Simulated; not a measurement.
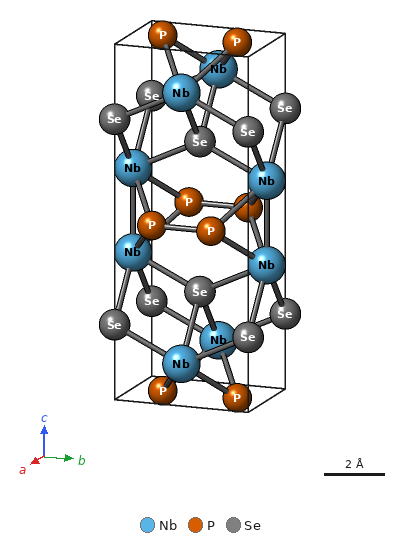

Figure 1. The input geometry (ball-and-stick view of the cell 2 times as large as that of the calculation, set on its symmetry axes, seen slightly off an axis).

# NbPSe: geometry relaxation (part 1 of 2)

- system: NbPSe (6 atoms in the cell)
- method: DFT r2SCAN, scalar-relativistic, plane waves, PAW, no spin polarisation

The structure derives from an entry of the Crystallography Open Database.

## The input
```yaml
crystal:
  lattice:
    - [-1.7309999337, 2.4104999076, 6.1649997637]
    - [1.7309999337, -2.4104999076, 6.1649997637]
    - [1.7309999337, 2.4104999076, -6.1649997637]
  atoms:
    - { symbol: Nb, position: [0.6188, 0.1188, 0.5] }
    - { symbol: Nb, position: [0.3812, 0.8812, 0.5] }
    - { symbol: P, position: [0.779, 0.5, 0.279] }
    - { symbol: P, position: [0.221, 0.5, 0.721] }
    - { symbol: Se, position: [0.211, 0.211, 0.0] }
    - { symbol: Se, position: [0.789, 0.789, 0.0] }
basis:
  ecutwfc: 500
  ecutrho_ratio: 4
kpoints:
  mp_grid: { grid: [10, 10, 10] }
hamiltonian:
  xc: r2scan
scf:
  occupations: { method: gaussian, width: 0.05 }
output:
  forces: true
  stress: true
  eigenvalues: true
relax:
  f_tol: 0.02
  max_steps: 40
  cell: { stress_tol: 0.2, fix: [volume] }
```

Machine: 8 threads of AMD EPYC (Zen 3), 32 GiB of memory available, shared host.

Command:
```bash
dft run input.yaml --threads 8 --pin off --max-ram 15360MiB --backend cpu --events-out ev --progress --plain --runs-dir out
```

## The program's output
```
basis.fft_grid_basis auto: the FFT boxes are laid along the combinations [[1, 0, 1], [0, 1, 1], [0, 0, 1]] of the cell's own vectors, 4.821, 3.462 and 6.842 Å long. The dense box has 36×27×50 points. Along the cell's own vectors, as sized, it would have 50×50×50, 2.57 times as many. Of the 8 symmetry operations that the crystal satisfies within crystal.symmetry.tolerance (time reversal apart; of a slab, those that keep its plane) the dense box along the cell's own vectors carries 8, and the one as laid loses 6 of those. basis.fft_grid_basis: typed keeps the cell's own vectors: state it where this run's energies or levels are differenced outside the engine with another run's, or held beside a run that keeps those vectors.
Engine: dft, x86_64-unknown-linux-gnu
Pseudopotentials: kind: paw
Pseudopotential: Nb, paw, valence charge 13, recommended cutoff 500 eV (meta_gga), Nb.paw
Pseudopotential: P, paw, valence charge 5, recommended cutoff 500 eV (meta_gga), P.paw
Pseudopotential: Se, paw, valence charge 16, recommended cutoff 500 eV (meta_gga), Se.paw
Functional definition: r2SCAN
  parameter k0 = 0.174
  parameter k1 = 0.065
  parameter a1 = 4.9479
  exchange = r2scan_x(k0 = k0, k1 = k1, a1 = a1)
  correlation = r2scan_c
Crystal: 6 atoms, lattice volume = 102.896 Å³
Basis set: ecut = 500 eV, 2653 PW (Γ), FFT grids on a1+a3, a2+a3, a3, exchange–correlation on 144×108×200 points (64 copies of the dense FFT grid, shifted against one another)
Bands: 41, of which v1, the nominal top of the filled ones, is band 34 counted from 1 (33 counted from 0)
Symmetry: 8 space group operations
Space group: Immm (ITA 71), of the structure as read, at distance tolerance 4.7e-5 Å
k-points: 171 of 1000
Non-local potential: Nb, projectors of the file, l = 0: 3, l = 1: 2, l = 2: 2, l = 3: 1
Non-local potential: P, projectors of the file, l = 0: 2, l = 1: 2, l = 2: 2
Non-local potential: Se, projectors of the file, l = 0: 2, l = 1: 2, l = 2: 3, l = 3: 1
PAW form: soft (Blöchl's): semilocal exchange-correlation on the pseudo side does not see the compensation charge
PAW frozen core: Nb, regenerated for the run's functional (the file was generated under x = pbe(κ = 0.804, μ = 0.2195149727645171), c = pbe(β = 0.06672455060314922))
PAW frozen core: P, regenerated for the run's functional (the file was generated under x = pbe(κ = 0.804, μ = 0.2195149727645171), c = pbe(β = 0.06672455060314922))
PAW frozen core: Se, regenerated for the run's functional (the file was generated under x = pbe(κ = 0.804, μ = 0.2195149727645171), c = pbe(β = 0.06672455060314922))
PAW one-centre angular grid: Nb, 590 points (default); XC on 160 Gauss nodes
PAW one-centre angular grid: P, 302 points (default); XC on 160 Gauss nodes
PAW one-centre angular grid: Se, 590 points (default); XC on 160 Gauss nodes
Initial density: superposition of atomic densities (neutral atoms: chi_scale 0, normalization atom), corrected by the library's trained network
Initial wavefunctions: pseudopotential atomic-orbital guess
Functional: x = r2scan, c = r2scan; τ floored in thin density (d = 2e-4 eV/Å³)
SCF iter   1: F=—  HF=-21606.611861 eV  |F-HF|=—  |Δ(HF+E_count)|=         —  Δρ=1.37e-2  dr2=3.34e-1  dr2_τ=7.21e-2  ethr=1.77e-3  ⟨swp⟩=7.2  Hψ=29043  notcnv=0
preconditioner: auto → Kerker (q_TF=auto, 2.546 Å⁻¹)  [metal: Δε(μ)=0.001 eV  Ē_g=8.207 eV  σ=0.050 eV  W_gap=0.01  n_scr=32 (ndim 8)  ℏωp=20.7 eV  f_vac=0.000  D(μ)=2.69/eV (n_scr^D=16)]
SCF iter   2: F=—  HF=-21606.650025 eV  |F-HF|=—  |Δ(HF+E_count)|=   3.82e-2  Δρ=5.74e-3  dr2=3.73e-2  dr2_τ=7.08e-3  ethr=4.91e-4  ⟨swp⟩=2.8  Hψ=11605  notcnv=0  defer=272
SCF iter   3: F=—  HF=-21606.653154 eV  |F-HF|=—  |Δ(HF+E_count)|=   3.13e-3  Δρ=2.52e-3  dr2=6.76e-3  dr2_τ=2.21e-4  ethr=5.49e-5  ⟨swp⟩=2.4  Hψ=10885  notcnv=0  defer=272
SCF iter   4: F=—  HF=-21606.654435 eV  |F-HF|=—  |Δ(HF+E_count)|=   1.28e-3  Δρ=6.22e-4  dr2=2.94e-4  dr2_τ=5.29e-5  ethr=9.94e-6  ⟨swp⟩=2.1  Hψ=9379  notcnv=0  defer=272
SCF iter   5: F=—  HF=-21606.654494 eV  |F-HF|=—  |Δ(HF+E_count)|=   5.97e-5  Δρ=2.60e-4  dr2=6.27e-5  dr2_τ=3.59e-6  ethr=4.32e-7  ⟨swp⟩=2.0  Hψ=12225  notcnv=0  defer=272
SCF iter   6: F=—  HF=-21606.654527 eV  |F-HF|=—  |Δ(HF+E_count)|=   3.30e-5  Δρ=6.34e-5  dr2=4.10e-6  dr2_τ=1.67e-7  ethr=9.21e-8  ⟨swp⟩=2.0  Hψ=9565  notcnv=0  defer=272
SCF iter   7: F=—  HF=-21606.654529 eV  |F-HF|=—  |Δ(HF+E_count)|=   1.88e-6  Δρ=1.36e-5  dr2=4.09e-7  dr2_τ=3.28e-8  ethr=6.03e-9  ⟨swp⟩=2.0  Hψ=9508  notcnv=0  defer=272
SCF iter   8: F=-21606.654529 eV  HF=-21606.654529 eV  |F-HF|=1.94e-8  |Δ(HF+E_count)|=   3.06e-8  Δρ=3.75e-6  dr2=4.05e-8  dr2_τ=7.41e-10  ethr=1.47e-10  ⟨swp⟩=10.5  Hψ=28225  notcnv=0
SCF 1 converged in 8 iterations: F = -21606.654529 eV  dr2 = 4.05e-8
  greatest PAW one-centre occupation: 1.000 electrons in one spin orbital (limit 2), on the Nb atom at site 1 (counted from 0), in its partial waves of l = 0
relax step   1: F+E_penalty+E_count = -21606.65452938 eV  Δ(F+E_penalty+E_count) = +0.000e0 eV  max|allowed force component| = 1.640e0 eV/Å  Δτ_max = 0.0000 Å  P = +2.660 GPa  Ω = 102.896 Å³  fix = [volume]  reactions: volume +2.660 GPa  (8 SCF iters, dr2 threshold 1.00e-7 eV, accepted)
Basis set: ecut = 500 eV, 2657 PW (Γ), FFT grids on a1+a3, a2+a3, a3, exchange–correlation on 144×108×200 points (64 copies of the dense FFT grid, shifted against one another)
Initial density: handed on by an earlier stage of this run
Initial wavefunctions: those handed on with the density
iter 1 solved again at ethr=9.05e-4 eV; its pass at ethr=3.10e-3 eV (dr2=6.15e-1 eV) is discarded
SCF iter   1: F=—  HF=-21605.965884 eV  |F-HF|=—  |Δ(HF+E_count)|=         —  Δρ=1.62e-2  dr2=6.22e-1  dr2_τ=2.16e0  ethr=9.05e-4  ⟨swp⟩=1.2  Hψ=38441  notcnv=0
preconditioner: auto → Kerker (q_TF=auto, 2.546 Å⁻¹)  [metal: Δε(μ)=0.005 eV  Ē_g=8.104 eV  σ=0.050 eV  W_gap=0.06  n_scr=32 (ndim 8)  ℏωp=20.7 eV  f_vac=0.000  D(μ)=2.75/eV (n_scr^D=16)]
SCF iter   2: F=—  HF=-21606.572307 eV  |F-HF|=—  |Δ(HF+E_count)|=   6.06e-1  Δρ=9.03e-3  dr2=1.92e-1  dr2_τ=4.36e-3  ethr=9.05e-4  ⟨swp⟩=2.4  Hψ=12055  notcnv=0
SCF iter   3: F=—  HF=-21606.547413 eV  |F-HF|=—  |Δ(HF+E_count)|=   2.49e-2  Δρ=2.28e-3  dr2=2.02e-2  dr2_τ=2.58e-3  ethr=2.82e-4  ⟨swp⟩=3.1  Hψ=12162  notcnv=0  defer=43
SCF iter   4: F=—  HF=-21606.546035 eV  |F-HF|=—  |Δ(HF+E_count)|=   1.38e-3  Δρ=1.36e-3  dr2=2.34e-3  dr2_τ=8.47e-5  ethr=2.96e-5  ⟨swp⟩=2.5  Hψ=13725  notcnv=0  defer=222
SCF iter   5: F=—  HF=-21606.546086 eV  |F-HF|=—  |Δ(HF+E_count)|=   5.09e-5  Δρ=4.05e-4  dr2=6.55e-4  dr2_τ=2.24e-5  ethr=3.44e-6  ⟨swp⟩=2.0  Hψ=12300  notcnv=0  defer=222
SCF iter   6: F=—  HF=-21606.545999 eV  |F-HF|=—  |Δ(HF+E_count)|=   8.66e-5  Δρ=1.89e-4  dr2=4.69e-5  dr2_τ=1.29e-6  ethr=9.63e-7  ⟨swp⟩=2.0  Hψ=12218  notcnv=0  defer=222
SCF iter   7: F=—  HF=-21606.546014 eV  |F-HF|=—  |Δ(HF+E_count)|=   1.42e-5  Δρ=3.95e-5  dr2=3.06e-6  dr2_τ=1.14e-7  ethr=6.90e-8  ⟨swp⟩=2.0  Hψ=9505  notcnv=0  defer=222
SCF iter   8: F=-21606.546014 eV  HF=-21606.546014 eV  |F-HF|=2.02e-8  |Δ(HF+E_count)|=   4.71e-7  Δρ=1.40e-5  dr2=3.04e-7  dr2_τ=6.88e-9  ethr=8.82e-10  ⟨swp⟩=9.7  Hψ=32521  notcnv=0
SCF 2 converged in 8 iterations: F = -21606.546014 eV  dr2 = 3.04e-7
relax step   2: F+E_penalty+E_count = -21606.54601410 eV  Δ(F+E_penalty+E_count) = +1.085e-1 eV  max|allowed force component| = 1.977e0 eV/Å  Δτ_max = 0.1274 Å  P = +6.111 GPa  Ω = 102.896 Å³  energy of the carried Pulay correction = -4.088e-18 eV  fix = [volume]  (8 SCF iters, dr2 threshold 6.00e-7 eV, rejected (line search))
Basis set: ecut = 500 eV, 2645 PW (Γ), FFT grids on a1+a3, a2+a3, a3, exchange–correlation on 144×108×200 points (64 copies of the dense FFT grid, shifted against one another)
iter 1 solved again at ethr=4.21e-4 eV; its pass at ethr=3.10e-3 eV (dr2=2.86e-1 eV) is discarded
SCF iter   1: F=—  HF=-21606.401570 eV  |F-HF|=—  |Δ(HF+E_count)|=         —  Δρ=1.20e-2  dr2=2.84e-1  dr2_τ=1.15e0  ethr=4.21e-4  ⟨swp⟩=1.2  Hψ=35465  notcnv=0
preconditioner: auto → Kerker (q_TF=auto, 2.546 Å⁻¹)  [metal: Δε(μ)=0.013 eV  Ē_g=8.190 eV  σ=0.050 eV  W_gap=0.14  n_scr=32 (ndim 8)  ℏωp=20.7 eV  f_vac=0.000  D(μ)=2.56/eV (n_scr^D=16)]
SCF iter   2: F=—  HF=-21606.807512 eV  |F-HF|=—  |Δ(HF+E_count)|=   4.06e-1  Δρ=6.84e-3  dr2=1.02e-1  dr2_τ=1.53e-3  ethr=4.17e-4  ⟨swp⟩=2.5  Hψ=13980  notcnv=0
SCF iter   3: F=—  HF=-21606.795413 eV  |F-HF|=—  |Δ(HF+E_count)|=   1.21e-2  Δρ=1.73e-3  dr2=1.15e-2  dr2_τ=1.04e-3  ethr=1.50e-4  ⟨swp⟩=2.3  Hψ=10110  notcnv=0  defer=4
SCF iter   4: F=—  HF=-21606.793934 eV  |F-HF|=—  |Δ(HF+E_count)|=   1.48e-3  Δρ=1.13e-3  dr2=1.62e-3  dr2_τ=6.83e-5  ethr=1.68e-5  ⟨swp⟩=2.7  Hψ=12933  notcnv=0  defer=108
SCF iter   5: F=—  HF=-21606.793910 eV  |F-HF|=—  |Δ(HF+E_count)|=   2.35e-5  Δρ=3.47e-4  dr2=4.14e-4  dr2_τ=1.95e-5  ethr=2.38e-6  ⟨swp⟩=2.0  Hψ=12396  notcnv=0  defer=108
SCF iter   6: F=—  HF=-21606.793864 eV  |F-HF|=—  |Δ(HF+E_count)|=   4.57e-5  Δρ=1.42e-4  dr2=2.44e-5  dr2_τ=1.56e-6  ethr=6.09e-7  ⟨swp⟩=2.0  Hψ=12303  notcnv=0  defer=108
SCF iter   7: F=—  HF=-21606.793870 eV  |F-HF|=—  |Δ(HF+E_count)|=   5.28e-6  Δρ=4.86e-5  dr2=4.71e-6  dr2_τ=6.49e-7  ethr=3.59e-8  ⟨swp⟩=2.0  Hψ=12335  notcnv=0  defer=108
SCF iter   8: F=—  HF=-21606.793869 eV  |F-HF|=—  |Δ(HF+E_count)|=   2.69e-7  Δρ=1.42e-5  dr2=3.49e-7  dr2_τ=2.39e-8  ethr=6.93e-9  ⟨swp⟩=2.0  Hψ=12298  notcnv=0  defer=108
SCF iter   9: F=—  HF=-21606.793869 eV  |F-HF|=—  |Δ(HF+E_count)|=   5.30e-8  Δρ=6.39e-6  dr2=5.27e-8  dr2_τ=1.30e-9  ethr=5.13e-10  ⟨swp⟩=2.0  Hψ=12284  notcnv=0  defer=108
SCF iter  10: F=—  HF=-21606.793869 eV  |F-HF|=—  |Δ(HF+E_count)|=   4.24e-9  Δρ=1.21e-6  dr2=1.85e-9  dr2_τ=9.69e-11  ethr=7.75e-11  ⟨swp⟩=2.0  Hψ=9276  notcnv=0  defer=108
SCF iter  11: F=-21606.793869 eV  HF=-21606.793869 eV  |F-HF|=7.28e-12  |Δ(HF+E_count)|=  8.29e-10  Δρ=2.56e-7  dr2=7.14e-11  dr2_τ=4.55e-12  ethr=1.41e-12  ⟨swp⟩=7.5  Hψ=25698  notcnv=0
SCF 3 converged in 11 iterations: F = -21606.793869 eV  dr2 = 7.14e-11
relax step   3: F+E_penalty+E_count = -21606.79386942 eV  Δ(F+E_penalty+E_count) = -1.393e-1 eV  max|allowed force component| = 2.312e-1 eV/Å  Δτ_max = 0.0555 Å  P = +3.551 GPa  Ω = 102.896 Å³  energy of the carried Pulay correction = +8.176e-18 eV  fix = [volume]  reactions: volume +3.551 GPa  (11 SCF iters, accepted)
Basis set: ecut = 500 eV, 2641 PW (Γ), FFT grids on a1+a3, a2+a3, a3, exchange–correlation on 144×108×200 points (64 copies of the dense FFT grid, shifted against one another)
iter 1 solved again at ethr=6.45e-6 eV; its pass at ethr=3.10e-3 eV (dr2=4.39e-3 eV) is discarded
SCF iter   1: F=—  HF=-21606.793907 eV  |F-HF|=—  |Δ(HF+E_count)|=         —  Δρ=1.75e-3  dr2=4.49e-3  dr2_τ=1.08e-2  ethr=6.45e-6  ⟨swp⟩=2.0  Hψ=32058  notcnv=0
preconditioner: auto → Kerker (q_TF=auto, 2.546 Å⁻¹)  [metal: Δε(μ)=0.006 eV  Ē_g=8.136 eV  σ=0.050 eV  W_gap=0.06  n_scr=32 (ndim 8)  ℏωp=20.7 eV  f_vac=0.000  D(μ)=2.27/eV (n_scr^D=10)]
SCF iter   2: F=—  HF=-21606.799483 eV  |F-HF|=—  |Δ(HF+E_count)|=   5.58e-3  Δρ=1.00e-3  dr2=1.44e-3  dr2_τ=1.59e-5  ethr=6.45e-6  ⟨swp⟩=2.0  Hψ=10892  notcnv=0
SCF iter   3: F=—  HF=-21606.799271 eV  |F-HF|=—  |Δ(HF+E_count)|=   2.12e-4  Δρ=2.02e-4  dr2=5.97e-5  dr2_τ=6.70e-6  ethr=2.12e-6  ⟨swp⟩=2.0  Hψ=9256  notcnv=0
SCF iter   4: F=—  HF=-21606.799285 eV  |F-HF|=—  |Δ(HF+E_count)|=   1.41e-5  Δρ=9.36e-5  dr2=1.01e-5  dr2_τ=5.63e-7  ethr=8.78e-8  ⟨swp⟩=2.7  Hψ=11845  notcnv=0
SCF iter   5: F=—  HF=-21606.799288 eV  |F-HF|=—  |Δ(HF+E_count)|=   2.42e-6  Δρ=4.08e-5  dr2=3.09e-6  dr2_τ=2.86e-7  ethr=1.48e-8  ⟨swp⟩=2.0  Hψ=12496  notcnv=0
SCF iter   6: F=-21606.799287 eV  HF=-21606.799287 eV  |F-HF|=1.67e-8  |Δ(HF+E_count)|=   5.63e-7  Δρ=1.45e-5  dr2=2.68e-7  dr2_τ=4.29e-9  ethr=8.82e-10  ⟨swp⟩=4.0  Hψ=30520  notcnv=0
SCF 4 converged in 6 iterations: F = -21606.799287 eV  dr2 = 2.68e-7
relax step   4: F+E_penalty+E_count = -21606.79928723 eV  Δ(F+E_penalty+E_count) = -5.418e-3 eV  max|allowed force component| = 1.113e-1 eV/Å  Δτ_max = 0.0162 Å  P = +3.652 GPa  Ω = 102.896 Å³  energy of the carried Pulay correction = +8.176e-18 eV  fix = [volume]  reactions: volume +3.652 GPa  (6 SCF iters, dr2 threshold 6.00e-7 eV, accepted)
iter 1 solved again at ethr=2.73e-7 eV; its pass at ethr=3.10e-3 eV (dr2=1.86e-4 eV) is discarded
SCF iter   1: F=—  HF=-21606.799717 eV  |F-HF|=—  |Δ(HF+E_count)|=         —  Δρ=4.84e-4  dr2=2.27e-4  dr2_τ=1.38e-3  ethr=2.73e-7  ⟨swp⟩=3.0  Hψ=33813  notcnv=0
preconditioner: auto → Kerker (q_TF=auto, 2.546 Å⁻¹)  [metal: Δε(μ)=0.010 eV  Ē_g=8.140 eV  σ=0.050 eV  W_gap=0.11  n_scr=32 (ndim 8)  ℏωp=20.7 eV  f_vac=0.000  D(μ)=2.22/eV (n_scr^D=10)]
SCF iter   2: F=—  HF=-21606.800482 eV  |F-HF|=—  |Δ(HF+E_count)|=   7.65e-4  Δρ=2.82e-4  dr2=7.87e-5  dr2_τ=2.65e-6  ethr=2.73e-7  ⟨swp⟩=2.0  Hψ=12836  notcnv=0
SCF iter   3: F=—  HF=-21606.800482 eV  |F-HF|=—  |Δ(HF+E_count)|=   5.91e-8  Δρ=8.77e-5  dr2=9.77e-6  dr2_τ=1.61e-6  ethr=1.16e-7  ⟨swp⟩=2.0  Hψ=9080  notcnv=0
SCF iter   4: F=—  HF=-21606.800481 eV  |F-HF|=—  |Δ(HF+E_count)|=   9.51e-7  Δρ=3.14e-5  dr2=9.31e-7  dr2_τ=1.29e-7  ethr=1.44e-8  ⟨swp⟩=3.0  Hψ=12850  notcnv=0
SCF iter   5: F=-21606.800481 eV  HF=-21606.800481 eV  |F-HF|=2.74e-9  |Δ(HF+E_count)|=   8.12e-8  Δρ=1.81e-5  dr2=2.66e-7  dr2_τ=1.94e-8  ethr=8.82e-10  ⟨swp⟩=5.2  Hψ=25940  notcnv=0
SCF 5 converged in 5 iterations: F = -21606.800481 eV  dr2 = 2.66e-7
relax step   5: F+E_penalty+E_count = -21606.80048094 eV  Δ(F+E_penalty+E_count) = -1.194e-3 eV  max|allowed force component| = 1.768e-2 eV/Å  Δτ_max = 0.0026 Å  P = +3.625 GPa  Ω = 102.896 Å³  energy of the carried Pulay correction = -1.226e-17 eV  fix = [volume]  reactions: volume +3.625 GPa  (5 SCF iters, dr2 threshold 6.00e-7 eV, accepted)
Initial wavefunctions: pseudopotential atomic-orbital guess (no wavefunctions were taken with the density)
iter 1 solved again at ethr=1.20e-7 eV; its pass at ethr=3.10e-3 eV (dr2=8.17e-5 eV) is discarded
SCF iter   1: F=—  HF=-21606.800481 eV  |F-HF|=—  |Δ(HF+E_count)|=         —  Δρ=2.89e-5  dr2=2.86e-7  dr2_τ=1.13e-7  ethr=1.20e-7  ⟨swp⟩=3.9  Hψ=49549  notcnv=0
preconditioner: auto → Kerker (q_TF=auto, 2.546 Å⁻¹)  [metal: Δε(μ)=0.001 eV  Ē_g=8.142 eV  σ=0.050 eV  W_gap=0.01  n_scr=32 (ndim 8)  ℏωp=20.7 eV  f_vac=0.000  D(μ)=2.24/eV (n_scr^D=10)]
SCF iter   2: F=—  HF=-21606.800483 eV  |F-HF|=—  |Δ(HF+E_count)|=   1.86e-6  Δρ=1.60e-5  dr2=1.12e-7  dr2_τ=4.21e-8  ethr=4.20e-10  ⟨swp⟩=2.0  Hψ=9854  notcnv=0
SCF iter   3: F=—  HF=-21606.800484 eV  |F-HF|=—  |Δ(HF+E_count)|=   9.37e-7  Δρ=3.55e-6  dr2=1.75e-8  dr2_τ=1.91e-9  ethr=1.64e-10  ⟨swp⟩=2.0  Hψ=9453  notcnv=0
SCF iter   4: F=—  HF=-21606.800484 eV  |F-HF|=—  |Δ(HF+E_count)|=   1.59e-8  Δρ=1.76e-6  dr2=1.91e-9  dr2_τ=6.45e-10  ethr=2.57e-11  ⟨swp⟩=2.0  Hψ=12494  notcnv=0
SCF iter   5: F=-21606.800484 eV  HF=-21606.800484 eV  |F-HF|=1.82e-11  |Δ(HF+E_count)|=   1.65e-8  Δρ=2.83e-7  dr2=1.37e-10  dr2_τ=1.31e-11  ethr=1.41e-12  ⟨swp⟩=5.2  Hψ=25336  notcnv=0
SCF 6 converged in 5 iterations: F = -21606.800484 eV  dr2 = 1.37e-10
relax step   6: F+E_penalty+E_count = -21606.80048361 eV  Δ(F+E_penalty+E_count) = -2.667e-6 eV  max|allowed force component| = 1.753e-2 eV/Å  Δτ_max = 0.0000 Å  P = +3.625 GPa  Ω = 102.896 Å³  fix = [volume]  reactions: volume +3.625 GPa  stress off target by 4.95e-2 GPa on what of the cell is left free  SCF on the basis re-selected at this cell (its energy is not comparable with the rows above)  (5 SCF iters)
```

The r2SCAN fixed-volume relaxation behind this (6 atoms in its input) took 63 s on 8 threads of AMD EPYC 7R43 (Zen 3). The machine was shared with other jobs. The program was a development build.
